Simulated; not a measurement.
# The refractive index n and extinction coefficient k of K₂S

K₂S (space group Fm3̄m, No. 225), a = 7.391 Å. The program computed the response with PBE, for independent particles, on a mesh of 12 × 12 × 12 k-points, with Gaussian lines of 0.25 eV full width. The curves follow from the dielectric function.

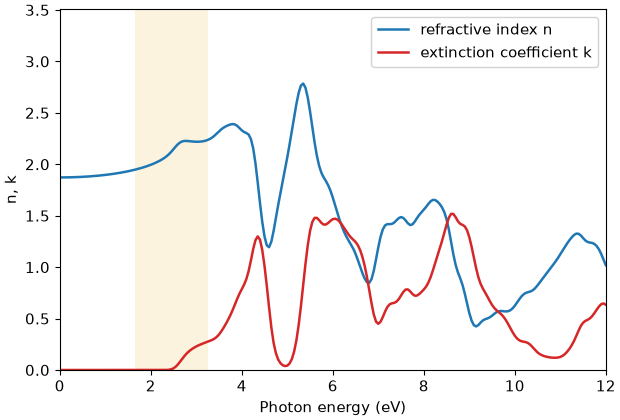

Far below the gap n is 1.87, and at 2 eV it has grown to 1.99. The smallest vertical gap on the mesh is 2.60 eV. n is largest at 5.3 eV, with 2.78. Visible light is shaded.

Excitons are missing, so measured absorption is stronger near its onset. Local fields are left out too. Since PBE tends to underestimate gaps, a measured spectrum probably starts at higher energy, and what the run absorbs below the true gap is an error of the functional.

Run time: 11 s on 4 threads of Intel Xeon Platinum 8488C (Sapphire Rapids), shared host (SCF and optical response, PBE, K2S, 3 atoms, k-mesh 5×5×5, cutoff 420 eV, dense mesh 12×12×12).
